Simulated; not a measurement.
# HCl (Fmmm): phonons up a ladder of methods, part 3 of 3

Aim: how much do the phonons of HCl (Fmmm) hang on the functional and the potentials, and what does each cost?

DFT PBEsol, scalar-relativistic, plane waves, PAW (the session's first sound run).

So far, highest frequency on the path or at a solved wavevector (cm⁻¹): step 5 (phonons at this level, level PBEsol, PAW) 1945.

The database entry behind the starting cell is an old determination (1933), so it need not match the best structure at ambient conditions.

## (9) Phonons at this level, level PBE, PAW

Level of this step: DFT PBE, scalar-relativistic, plane waves, PAW.

Phonons at this level's own cell.

Input file input.yaml:

```yaml
crystal:
  lattice:
    - [0.0, 4.1272445845, 4.1272135127]
    - [1.5390050229, 0.0, 4.1272135127]
    - [1.5390050229, 4.1272445845, 0.0]
  atoms:
    - { symbol: H, position: [0.0, 0.0, 0.0] }
    - { symbol: Cl, position: [0.5, 0.5, 0.5] }
kpoints:
  mp_grid: { grid: [8, 8, 8] }
hamiltonian:
  xc: pbe
scf:
  occupations: { method: fixed }
output:
  eigenvalues: true
phonons:
  method: dfpt
  dielectric: true
  rigid_motions: translations
  raman: true
  qmesh: [2, 2, 2]
  temperatures: { t_max: 1000, t_step: 50 }
  qpath:
    path:
      - [[0.0, 0.0, 0.0], [0.49999624, 0.49999812, -1.88e-06], [-7.53e-06, 0.49999624, -0.50000376], [0.0, 0.0, 0.0], [0.0, -0.31952371, -0.31952371]]
      - [[-7.53e-06, 0.31951995, -0.68048005], [-7.53e-06, 0.49999624, -0.50000376]]
      - [[0.49999624, 0.49999812, -1.88e-06], [0.49999624, 0.24999812, -0.25000188], [-3.76e-06, -1.88e-06, -0.50000188], [0.0, 0.0, 0.0]]
    npoints: 10
```

The run is started by

```console
> dft run input.yaml --threads 4 --pin off --max-ram 7168MiB --backend cpu --events-out ev --progress --plain --runs-dir out
```

Numbers of over 12 decimals in the logs are rounded to 6 here.

The program printed:

```text
Warning: 8 symmetry operations that the atoms keep within the bar at which the run's group was sought (crystal.symmetry.tolerance 1.0e-5, or twice it) were not taken beside the 8 unitary ones that the detection took (of a slab, those that keep its plane). If the more symmetric cell is meant, write the vectors of crystal.lattice to more decimals, or, with the positions in fractional coordinates, give it by lengths and [...]
Engine: dft, aarch64-unknown-linux-gnu
Pseudopotentials: kind: paw
Pseudopotential: H, paw, valence charge 1, recommended cutoff 420 eV (normal), H.paw
Pseudopotential: Cl, paw, valence charge 7, recommended cutoff 420 eV (normal), Cl.paw
Functional definition: PBE
  parameter kappa = 0.804
  parameter beta = 0.066725
  exchange = pbe_x(kappa = kappa, mu = beta*pi^2/3)
  correlation = pbe_c(beta = beta)
Crystal: 2 atoms, lattice volume = 52.431 Å³
Basis set: ecut = 420 eV, 1037 PW (Γ), exchange–correlation on 80×80×80 points (8 copies of the dense FFT grid, shifted against one another)
Bands: 8, of which v1, the nominal top of the filled ones, is band 4 counted from 1 (3 counted from 0)
Symmetry: 8 space group operations
k-points: 260 of 512 (irreducible under 1 space group operation, time reversal used)
Non-local potential: H, projectors of the file, l = 0: 2, l = 1: 1
Non-local potential: Cl, projectors of the file, l = 0: 2, l = 1: 2, l = 2: 2
PAW form: soft (Blöchl's): semilocal exchange-correlation on the pseudo side does not see the compensation charge
PAW one-centre angular grid: H, 110 points (default); XC on 64 Gauss nodes
PAW one-centre angular grid: Cl, 110 points (default); XC on 64 Gauss nodes
Initial density: superposition of atomic densities (neutral atoms: chi_scale 0, normalization atom), corrected by the library's trained network
Initial wavefunctions: pseudopotential atomic-orbital guess
Functional: x = pbe(κ = 0.804, μ = 0.219515), c = pbe(β = 0.066725)
SCF iter   1: F=—  HF=-1095.748712 eV  |F-HF|=—  |Δ(HF+E_count)|=         —  Δρ=4.29e-3  dr2=5.40e-3  ethr=1.77e-3  ⟨swp⟩=5.2  Hψ=14825  notcnv=0  defer=424
preconditioner: auto → none  [insulator: Δε(μ)=2.985 eV  Ē_g=14.652 eV  n_scr=4 (ndim 8)  ℏωp=14.5 eV  f_vac=0.279  ε∞_Penn≈2.0]
SCF iter   2: F=—  HF=-1095.747672 eV  |F-HF|=—  |Δ(HF+E_count)|=   1.04e-3  Δρ=1.68e-3  dr2=6.68e-4  ethr=6.75e-5  ⟨swp⟩=2.5  Hψ=5036  notcnv=0  defer=520
SCF iter   3: F=—  HF=-1095.747644 eV  |F-HF|=—  |Δ(HF+E_count)|=   2.80e-5  Δρ=4.00e-4  dr2=4.88e-5  ethr=8.35e-6  ⟨swp⟩=2.7  Hψ=3248  notcnv=0  defer=520
SCF iter   4: F=—  HF=-1095.747648 eV  |F-HF|=—  |Δ(HF+E_count)|=   4.41e-6  Δρ=4.59e-5  dr2=3.41e-7  ethr=6.10e-7  ⟨swp⟩=2.3  Hψ=3038  notcnv=0  defer=323
[...]
ω (cm⁻¹)  modes    IR ((D/Å)²/amu)
[...]
optical modes at Γ + LO–TO along q̂ = [0.0000, 1.0000, 0.0000]:
      ω (cm⁻¹)  modes    IR ((D/Å)²/amu)
[...]
-891.93      1             1.3568
  optical modes at Γ + LO–TO along q̂ = [0.0000, 0.0000, 1.0000]:
      ω (cm⁻¹)  modes    IR ((D/Å)²/amu)
      -2131.11      1           955.8977
       -910.07      1             1.3568
       -891.88      1             1.3604
--- Phonons (arbitrary-q DFPT): 5 irreducible q on the 2×2×2 mesh ---
  q = [0.0000, 0.0000, 0.0000] (star 1, of the zone-centre solve; hermiticity 4.04e-8, symmetrization 1.37e-8): -2131.11 -910.07 -910.07 -0.00 0.00 0.00
  q = [0.0000, 0.0000, -0.5000] (star 4, 6 solved perturbations on 260 of 512 k-point pairs; hermiticity 1.05e-8, symmetrization 1.59e-15): -168.97 -168.62 450.61 667.02 670.29 1798.89
  q = [0.0000, -0.5000, -0.5000] (star 1, 6 solved perturbations on 95 of 512 k-point pairs; hermiticity 4.77e-8, symmetrization 4.52e-14): -2131.01 -898.71 -898.71 24.45 28.97 28.97
  q = [-0.5000, 0.0000, -0.5000] (star 1, 6 solved perturbations on 95 of 512 k-point pairs; hermiticity 5.06e-8, symmetrization 5.52e-11): -2131.06 -911.42 -891.15 -1.15 17.01 29.92
  q = [-0.5000, -0.5000, 0.0000] (star 1, 6 solved perturbations on 95 of 512 k-point pairs; hermiticity 4.57e-8, symmetrization 5.83e-11): -2131.06 -911.42 -891.15 -1.16 17.01 29.92
  sum rule: each row above includes the acoustic sum rule's correction from the zone centre's row sums; it moved no ω² by more than (2.97 cm⁻¹)²
  mesh force constants: q→R imaginary residual 1.69e-48; ASR residual 1.697e-4 → 0.000e0 eV/Å²; symmetrization residual 3.553e-15 eV/Å²
  interpolated dispersion: 84 rows × 6 modes
  density of states and harmonic sums: on the 24×24×24 q-mesh, interpolated from the force constants of a 2×2×2 supercell (with the dipole–dipole term)
  largest difference from the sums on the solved wave vectors: F 3.91e-2 eV, S 7.51e-5 and C_V 4.39e-5 eV/K
  zero-point energy: 0.117361 eV/cell   skipped modes (ω ≤ 0): 5421, of them read as no rigid motion or as one in doubt: 5418 (2.742e0 modes/cell left out, lowest -2131.11 cm⁻¹)   left out of the sums: 4.57e-1 of the cell's modes: C_V's classical limit lies that fraction below 3 k_B per atom; for a crystal, a wire or a layer, F and S can be off by more, and a phonons.interpolated_qmesh denser along its periods is the remedy for the sampling
Error: memory limit exceeded: the `dfpt response` phase needs 8.73 GiB against the run's memory maximum of 7.00 GiB; largest carriers: field second order 3.77 GiB, field directions in a basis 2.33 GiB, scf state 0.79 GiB, plane-wave basis 0.67 GiB, field second order work 0.56 GiB; wavefunction blocks cannot be spilled: a `phonons` calculation is not among those that spill (`scf`, `evaluate`, and `md` and `relax` at a fixed cell)
with nothing else changed it takes a maximum of at least 8.74 GiB, with nothing to spare, and 9.61 GiB leaves up to a tenth: --max-ram 9.61GiB where that set the maximum, else more of the term that did, and with no share typed, where 9.61 GiB is over 0.88 of the host's memory or its container's limit, a share of 0.88 or more that holds the maximum too (--max-ram-frac F), where one does; The budget is ten elevenths of [...]
The harmonic force constants that this run solved are whole in <dir>
[key lines of the parts left out:]
SCF converged after 7 iterations
Free energy (F): -1095.747648 eV
Fermi energy:    -3.512583 eV
```

Run time: 2.6 min. Hardware: 4 threads of Arm Neoverse V2, shared host; peak memory 4.5 GiB.

The run ended with an error after its SCF cycle had converged; no result of it is taken.

The program's message: “memory limit exceeded: the `dfpt response` phase needs 8.73 GiB against the run's memory maximum of 7.00 GiB; largest carriers: field second order 3.77 GiB, field directions in a basis 2.33 GiB, scf s …”

## (10) Phonons at this level, level PBE, PAW

Phonons at this level's own cell.

Edit input.yaml of step 9 so:

```diff
@@ -20,3 +20,2 @@
   rigid_motions: translations
-  raman: true
   qmesh: [2, 2, 2]
```

The program printed:

```text
[...]
Crystal: 2 atoms, lattice volume = 52.431 Å³
Basis set: ecut = 420 eV, 1037 PW (Γ), exchange–correlation on 80×80×80 points (8 copies of the dense FFT grid, shifted against one another)
Bands: 8, of which v1, the nominal top of the filled ones, is band 4 counted from 1 (3 counted from 0)
Symmetry: 8 space group operations
k-points: 260 of 512 (irreducible under 1 space group operation, time reversal used)
[...]
ω (cm⁻¹)  modes    IR ((D/Å)²/amu)
[...]
-891.92      1             1.3575
  optical modes at Γ + LO–TO along q̂ = [0.0000, 0.0000, 1.0000]:
      ω (cm⁻¹)  modes    IR ((D/Å)²/amu)
      -2131.11      1           942.3975
       -910.07      1             1.3575
       -891.87      1             1.3611
--- Phonons (arbitrary-q DFPT): 5 irreducible q on the 2×2×2 mesh ---
[...]
interpolated dispersion: 84 rows × 6 modes
[...]
[key lines of the parts left out:]
SCF converged after 7 iterations
Free energy (F): -1095.747648 eV
Fermi energy:    -3.512583 eV
```

The job ended after 2.5 min (4 threads; peak memory 4.4 GiB; 9.7 min of CPU time).

The highest optical mode at the zone centre (no LO-TO term) is -910.1 cm⁻¹, +0.9 cm⁻¹ against the base run, at a volume +20.4 % from the base. Acoustic zeros apart, the lowest mode solved is imaginary, 2131.1i cm⁻¹, so the energy falls along it.

The log warns of the k mesh: “the force constants stand on the 8×8×8 k-mesh, whose period is 9.30 times the interband length at k = (0.0000, -0.5000, -0.5000), direct gap 3.307 eV, under 14: take them and everything formed from them as unconverged”.

## (11) Relaxation at the next level, level PBE+D4, PAW, dispersion d4

PBE is the common GGA; it tends to give cells a little large. A dispersion correction is added, which pulls weakly bound parts together and so changes the cell and the soft modes. The cell is relaxed at this level first, starting from the base cell; the level goes from PBEsol, PAW to PBE+D4, PAW. More than one thing changes, so a shift can't be laid on one alone.

This step: DFT PBE+D4, scalar-relativistic, plane waves, PAW.

Input file input.yaml:

```yaml
crystal:
  lattice:
    - [0.0, 3.7676014289, 3.7677659897]
    - [1.5335270859, 0.0, 3.7677659897]
    - [1.5335270859, 3.7676014289, 0.0]
  atoms:
    - { symbol: H, position: [0.0, 0.0, 0.0] }
    - { symbol: Cl, position: [0.5, 0.5, 0.5] }
kpoints:
  mp_grid: { grid: [8, 8, 8] }
hamiltonian:
  xc: pbe
  dispersion: d4
scf:
  occupations: { method: fixed }
output:
  forces: true
  stress: true
  eigenvalues: true
relax:
  adjacent_minimum: "off"
  f_tol: 0.001
  max_steps: 60
  cell: { stress_tol: 0.01 }
```

The program printed:

```text
[...]
Crystal: 2 atoms, lattice volume = 43.538 Å³
Basis set: ecut = 420 eV, 821 PW (Γ), exchange–correlation on 72×60×60 points (8 copies of the dense FFT grid, shifted against one another)
Bands: 8, of which v1, the nominal top of the filled ones, is band 4 counted from 1 (3 counted from 0)
Symmetry: 8 space group operations
[...]
k-points: 95 of 512
[...]
P = ⅓ Tr σ = 0.0008 GPa (0.008 kbar)
--- Band table (eV; the first three rows and the last of 95) ---
[...]
--- Relaxed structure (7 steps of the walk, 7 accepted, 2 SCFs on fresh bases) ---
[...]
cell:  # Å, volume = 39.2302 Å³
    - [0, 3.573316, 3.573315]
    - [1.536199, 0, 3.573315]
    - [1.536199, 3.573316, 0]
  atoms:
    - { symbol: H, position: [0, 0, 0] }
    - { symbol: Cl, position: [0.500000, 0.5, 0.500000] }
[key lines of the parts left out:]
SCF converged after 5 iterations
Free energy (F): -1095.881286 eV
Fermi energy:    -1.793969 eV
```

The job ended after 5.7 s (4 threads; peak memory 0.32 GiB).

Step by step:

```tsv
step	energy less that of the first step (eV)	largest force component (eV/Å)	pressure (GPa)	volume (Å³)
1	0.0000	0.0000	-0.07	43.54
2	-0.0014	0.0000	-0.14	42.98
3	-0.0058	0.0000	-0.17	38.98
4	-0.0059	0.0000	-0.08	39.67
5	-0.0060	0.0000	-0.02	39.47
6	-0.0060	0.0000	0.00	39.42
7*	-0.0051	0.0000	-0.01	39.42
8	-0.0052	0.0000	0.00	39.23
9*	-0.0051	0.0000	0.00	39.23
```

Relaxation steps marked * repeat the geometry before them on a plane-wave basis chosen anew for their cell, so energy and pressure can jump there.

Forces are held to the 8 operations that the run works with; a distortion that breaks them can't arise in this run.

```tsv
conventional cell, symmetrised	before	after	change
a (Å)	5.328	5.053	-5.2 %
b (Å)	5.328	5.053	-5.2 %
c (Å)	3.067	3.072	+0.2 %
volume (Å³/atom)	21.77	19.62	-9.9 %
```

Final coordinates:

```cif
data_structure
_symmetry_space_group_name_H-M 'P 1'
_symmetry_Int_Tables_number 1
_cell_length_a 5.0534
_cell_length_b 3.8895
_cell_length_c 3.8895
_cell_angle_alpha 81.026
_cell_angle_beta 49.487
_cell_angle_gamma 49.487
_cell_volume 39.23
loop_
_atom_site_label
_atom_site_type_symbol
_atom_site_fract_x
_atom_site_fract_y
_atom_site_fract_z
_atom_site_occupancy
H1 H 0.00000 0.00000 0.00000 1
Cl2 Cl 0.50000 0.50000 0.50000 1
```

The volume is 19.62 Å³/atom, -9.9 % against the base level.

## (12) Phonons at this level, level PBE+D4, PAW, dispersion d4

Phonons at this level's own cell.

Input file input.yaml:

```yaml
crystal:
  lattice:
    - [0.0, 3.573315806, 3.5733151856]
    - [1.5361991724, 0.0, 3.5733151856]
    - [1.5361991724, 3.573315806, 0.0]
  atoms:
    - { symbol: H, position: [0.0, 0.0, 0.0] }
    - { symbol: Cl, position: [0.5, 0.5, 0.5] }
kpoints:
  mp_grid: { grid: [8, 8, 8] }
hamiltonian:
  xc: pbe
  dispersion: d4
scf:
  occupations: { method: fixed }
output:
  eigenvalues: true
phonons:
  method: dfpt
  dielectric: true
  rigid_motions: translations
  raman: true
  qmesh: [2, 2, 2]
  temperatures: { t_max: 1000, t_step: 50 }
  qpath:
    path:
      - [[0.0, 0.0, 0.0], [0.49999991, 0.49999996, -4.0e-08], [-1.7e-07, 0.49999991, -0.50000009], [0.0, 0.0, 0.0], [0.0, -0.34241072, -0.34241072]]
      - [[-1.7e-07, 0.34241063, -0.65758937], [-1.7e-07, 0.49999991, -0.50000009]]
      - [[0.49999991, 0.49999996, -4.0e-08], [0.49999991, 0.24999996, -0.25000004], [-9.0e-08, -4.0e-08, -0.50000004], [0.0, 0.0, 0.0]]
    npoints: 10
```

The program printed:

```text
[...]
Crystal: 2 atoms, lattice volume = 39.230 Å³
Basis set: ecut = 420 eV, 777 PW (Γ), exchange–correlation on 72×72×72 points (8 copies of the dense FFT grid, shifted against one another)
Bands: 8, of which v1, the nominal top of the filled ones, is band 4 counted from 1 (3 counted from 0)
Symmetry: 16 space group operations
k-points: 150 of 512 (irreducible under 2 space group operations, time reversal used)
[...]
optical modes at Γ + LO–TO along q̂ = [0.0000, 0.0000, 1.0000]:
      ω (cm⁻¹)  modes    IR ((D/Å)²/amu)  static Raman (Å⁴/amu)  depolarisation
      -2119.45      1           942.4267                 0.0000               —
       -919.55      1             1.6645                 0.0000               —
       -894.57      1             1.6645                 0.0000               —
--- Phonons (arbitrary-q DFPT): 4 irreducible q on the 2×2×2 mesh ---
[...]
interpolated dispersion: 84 rows × 6 modes
[...]
[key lines of the parts left out:]
SCF converged after 7 iterations
Free energy (F): -1095.881286 eV
Fermi energy:    -1.793968 eV
```

It took 5.9 min on 4 threads; peak memory 4.1 GiB.

The highest optical mode at the zone centre (no LO-TO term) is -919.5 cm⁻¹, -8.6 cm⁻¹ against the base run, at a volume -9.9 % from the base. Acoustic zeros apart, the lowest mode solved is imaginary, 2119.9i cm⁻¹, so the energy falls along it.

The log warns of the k mesh: “the force constants stand on the 8×8×8 k-mesh, whose period is 9.23 times the interband length at k = (0.0000, -0.5000, -0.5000), direct gap 3.265 eV, under 14: take them and everything formed from them as unconverged”.

## (13) Side by side

Times are for 4 threads of Arm Neoverse V2, shared host. Results by setting:

```tsv
no.	level	highest optical mode at the zone centre (no LO-TO term) (cm⁻¹)	volume per atom (Å³)	lowest optical zone-centre mode (cm⁻¹)	time	memory (GiB)
1	PBEsol, PAW	-911.0	21.77	-1974	15 min	5.8
2	LDA, PAW	-913.6	16.38	-1875	4.9 min	3.7
3	PBE, PAW	-910.1	26.22	-2131	2.5 min	4.4
4	PBE+D4, PAW	-919.5	19.62	-2119	5.9 min	4.1
```

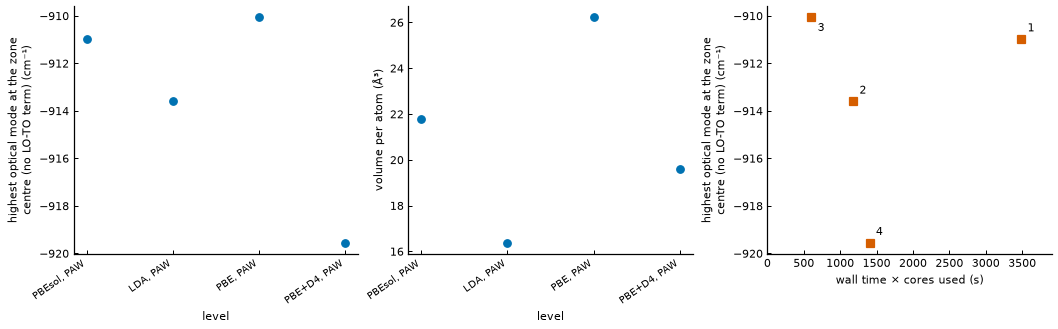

The series as plots; the last panel sets the first result against cost, with the runs numbered as in the table.

The runs together. Table of phonon density of states by wavenumber; read off at these points; values in 1/cm⁻¹/cell:

```tsv
wavenumber (cm⁻¹)	PBEsol, PAW	LDA, PAW	PBE, PAW	PBE+D4, PAW
-1750.0	2.3e-4	3.8e-4	1.9e-4	2.1e-4
-1500.0	1.7e-4	2.1e-4	1.3e-4	1.5e-4
-1250.0	1.5e-4	1.8e-4	1.3e-4	1.5e-4
-1000.0	1.8e-4	2.2e-4	1.7e-4	1.8e-4
-875.0	0.00571	0.00539	0.00585	0.00538
-750.0	0.00192	0.00194	0.00185	0.00176
-500.0	0.00133	0.00135	0.00134	0.00132
-250.0	0.00251	0.00221	0.00271	0.00246
-175.0	0.0108	0.00965	0.0110	0.0109
0.0	0.007	0.00192	0.00829	0.00364
75.0	0.00888	0.0123	0.00662	0.0140
250.0	0.00286	0.00341	0.00251	0.00300
500.0	0.00216	0.00266	0.00172	0.00198
625.0	0.00541	0.00285	0.00351	0.00451
750.0	1.1e-4	1.2e-4	1.1e-4	1.1e-4
1000.0	1.3e-4	1.5e-4	1.3e-4	1.3e-4
1250.0	2.0e-4	2.4e-4	1.8e-4	2.2e-4
1500.0	3.1e-4	4.0e-4	3.0e-4	3.8e-4
1750.0	7.1e-4	9.0e-4	8.8e-4	0.00143
1875.0	0.00594	0.00388	0.00206	4.0e-4
```

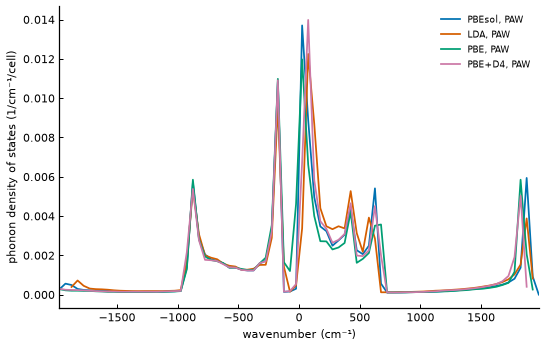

Phonon density of states, plotted against wavenumber.

The runs together, line Cl. Partial phonon density of states, Cl against wavenumber; read off at these points; values in 1/cm⁻¹/cell:

```tsv
wavenumber (cm⁻¹)	PBEsol, PAW	LDA, PAW	PBE, PAW	PBE+D4, PAW
-1750.0	1.0e-5	1.9e-5	0	0
-1500.0	0	1.0e-5	1.0e-5	4.9e-6
-1250.0	0	0	0	0
-1000.0	0	1.0e-5	0	1.6e-6
-750.0	8.5e-5	8.2e-5	8.7e-5	7.7e-5
-500.0	2.4e-4	1.1e-4	3.0e-4	2.1e-4
-250.0	0.00225	0.00222	0.00235	0.00224
-175.5	0.00778	0.00681	0.00743	0.00715
0.0	0.00518	0.00190	0.00736	0.00304
50.5	0.0118	0.00758	0.0110	0.0104
75.6	0.00961	0.0104	0.00859	0.0116
100.7	0.00688	0.0107	0.00623	0.00958
250.0	0.00228	0.00228	0.00229	0.00246
427.2	0.00264	0.00319	0.00242	0.00267
500.0	4.7e-4	6.0e-4	3.4e-4	4.8e-4
750.0	0	0	5.3e-7	1.0e-5
1000.0	1.0e-5	0	1.0e-5	1.0e-5
1250.0	1.0e-5	1.0e-5	1.0e-5	1.0e-5
1500.0	1.0e-5	1.0e-5	1.0e-5	1.0e-5
1750.0	2.0e-5	1.0e-5	3.0e-5	2.9e-5
2000.0	0	-	-	-
```

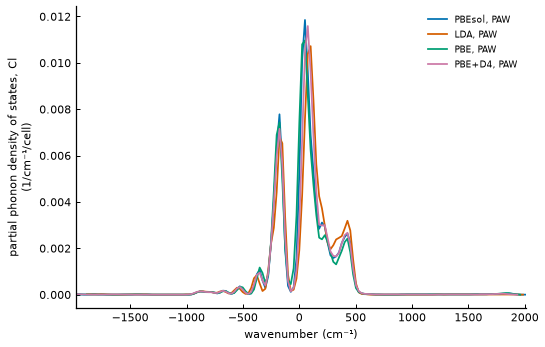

Partial phonon density of states, Cl, plotted against wavenumber.

## (14) The ladder

All rungs together, with their cost.

Cost is the CPU time of the rung's last relaxation and its phonon run, which differ in method or in what they compute, so the costs are not like for like. Ladder, by row:

```tsv
level	volume (Å³/atom)	gap on mesh (eV)	highest optical mode at Γ (cm⁻¹)	lowest solved mode, acoustic zeros apart (cm⁻¹)	highest frequency (cm⁻¹)	zero-point energy (eV/cell)	mean ε∞	core-minutes
PBEsol, PAW	21.77	2.888	-911	-1974	1945	–	3.775	45.6
LDA, PAW	16.38	2.337	-913.6	-1878	1927	–	4.624	19.6
PBE, PAW	26.21	2.931	-910.1	-2131	1927	–	3.316	10.2
PBE+D4, PAW	19.61	2.692	-919.5	-2120	1879	–	4.168	23.3
```

## (15) Outcome

```json
{
 "highest optical mode at the zone centre (no LO-TO term), PBEsol, PAW": "-911 cm⁻¹",
 "highest optical mode at the zone centre (no LO-TO term), LDA, PAW": "-914 cm⁻¹",
 "highest optical mode at the zone centre (no LO-TO term), PBE, PAW": "-910 cm⁻¹",
 "highest optical mode at the zone centre (no LO-TO term), PBE+D4, PAW": "-920 cm⁻¹"
}
```

In words: Across the rungs the highest optical mode at the zone centre (no LO-TO term) spans -920 cm⁻¹ (PBE+D4, PAW) to -910 cm⁻¹ (PBE, PAW), a spread of 1.0 % of the base value, while the cell spans 16.38 (LDA, PAW) to 26.22 Å³/atom (PBE, PAW). The structure has imaginary modes at every level. The phonon runs cost from 9.7 min (PBE, PAW) to 45 min (PBEsol, PAW) of CPU time. The rungs differ in method, mesh or in what they compute (field response, Raman tensors), so these times are not like for like. The lowest optical mode at Γ spans -2131 cm⁻¹ (PBE, PAW) to -1875 cm⁻¹ (LDA, PAW) (negative means imaginary). With the field response the log warns that the k mesh is coarse for the force constants too, so the frequencies may not be converged. The relaxed cell left the space group of the starting entry, even within 0.1 Å, so it may not be the phase that the entry, or a measurement on it, describes. In at least one run the field response is not settled by the k meshes in reach, so its dielectric tensor, Born charges and longitudinal modes are rough. In the phonons the program treats the change of the C6 weights of the dispersion term with coordination only in part. These are harmonic frequencies at zero temperature: anharmonic shifts, linewidths and thermal expansion are left out.

[Logs are printed without paths, hosts, clocks, repeated set-up lines and the standing remarks that a program may print on its own settings, such as how far it seeks lower states.]

[Hosts, paths, dates, database ids (printed as entryN), source tags and the programs' standing remarks are cut or masked in the printed files.]
